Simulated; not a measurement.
# CH₆AlSi (charge −1): single-point calculation

- system: CH₆AlSi, charge −1
- method: RHF-CCSD(T), frozen core/def2-TZVPPD

The geometry comes from this level: PBE0-D4/def2-TZVPD.

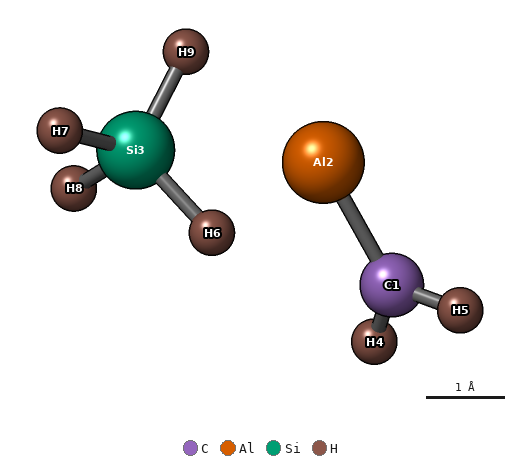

*The structure as given in the input (ball-and-stick view, seen at a tilt; atoms are numbered from 1 in the order of the input). Sticks mark near contacts.*

Input file:
```yaml
crystal:
  periodic: [false, false, false]
  atoms:
    - {symbol: C, position_ang: [-1.036982, 1.201492, -1.545648]}
    - {symbol: Al, position_ang: [0.197397, 1.465599, -0.187994]}
    - {symbol: Si, position_ang: [0.754531, -1.669573, 0.938342]}
    - {symbol: H, position_ang: [-1.454766, 0.262085, -1.923146]}
    - {symbol: H, position_ang: [-1.456347, 2.052863, -2.100258]}
    - {symbol: H, position_ang: [-0.016532, -1.157795, -0.222460]}
    - {symbol: H, position_ang: [2.208584, -1.397354, 0.823485]}
    - {symbol: H, position_ang: [0.601991, -3.168465, 0.950179]}
    - {symbol: H, position_ang: [0.232657, -1.182885, 2.238755]}
basis:
  gaussian: {orbitals: "def2-TZVPPD.json"}
total_charge: -1
correlation: {method: ccsd_t}
```

Launch command:
```bash
dft run in.yaml --threads 2 --pin off --events-out ev --progress --plain --max-ram 4352MiB
```

Log:
```
Functional definition: HF
  name "HF"
  cite "Fock, Z. Phys. 61, 126 (1930) doi:10.1007/BF01340294"
  parent pbe
  exchange = exact_x
  correlation = 0
1308 factors; integrals over basis functions are off by at most 1.1e-3 eV
mean field evaluation 1: about -15564.9887 eV, gradient 3.1e1 eV
mean field evaluation 2: about -15565.0496 eV, gradient 3.1e1 eV
mean field evaluation 4: about -15568.8572 eV, gradient 3.9e0 eV
mean field evaluation 8: about -15568.9752 eV, gradient 3.6e-1 eV
mean field evaluation 16: about -15568.9768 eV, gradient 2.7e-6 eV
mean field -15568.97677787 eV, -572.1493435551 hartree, gradient 2.7e-6 eV, S^2 0.000000; 0 other end points of the search recorded, 0 dependent functions left out; unrestricted orbitals would lower it
11 core orbitals not correlated: weight in the atoms' cores, before any rotation towards them, 1.000 or more for the frozen orbitals, at most 0.000 for the correlated occupied ones
reference -15568.97677787 eV, -572.1493435551 hartree; 9, 9 occupied and 215, 215 virtual orbitals, 1308 factors
second order -11.11994323 eV of doubles, -0.00000000 eV of singles
cycle   1  -11.92307671 eV  change   -8.0e-1 eV  update   1.0e-1
cycle   2  -12.36285423 eV  change   -4.4e-1 eV  update   3.6e-2
cycle   3  -12.45030512 eV  change   -8.7e-2 eV  update   1.7e-2
cycle   4  -12.44534915 eV  change    5.0e-3 eV  update   5.5e-3
cycle   5  -12.44386933 eV  change    1.5e-3 eV  update   2.7e-3
cycle   6  -12.44361910 eV  change    2.5e-4 eV  update   1.1e-3
cycle   7  -12.44352788 eV  change    9.1e-5 eV  update   6.0e-4
cycle   8  -12.44365188 eV  change   -1.2e-4 eV  update   2.8e-4
cycle   9  -12.44373474 eV  change   -8.3e-5 eV  update   1.1e-4
cycle  10  -12.44371494 eV  change    2.0e-5 eV  update   4.4e-5
cycle  11  -12.44369403 eV  change    2.1e-5 eV  update   2.1e-5
```

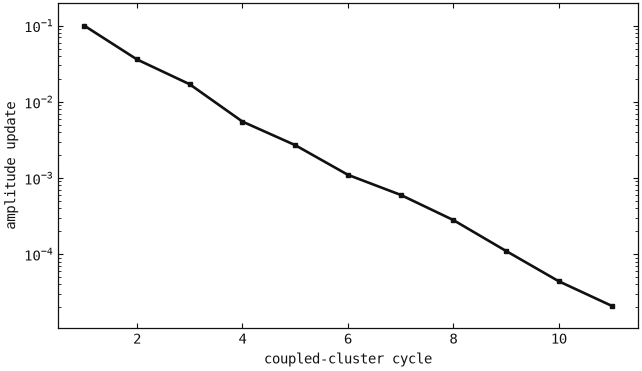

*Convergence of the coupled-cluster equations: amplitude update against the coupled-cluster cycle.*

The residual falls at every step.

```
perturbative correction -0.55100654 eV, -0.0202491167 hartree
Total energy: -15581.97147843 eV, -572.6268899927 hartree
```

Summary:

```tsv
quantity	value
outcome	converged
total energy	−15581.9715 eV
mean-field energy	−15568.9768 eV
CCSD correlation	−12.4437 eV
(T) correction	−0.5510 eV
T1 diagnostic	0.016
SCF solution under orbital rotations	stable within restricted orbitals
hardware	2 threads of Arm Neoverse V1, 95 GiB of memory available, shared host
wall time	99 s (CPU time 3.2 min)
peak memory	3.9 GiB
```
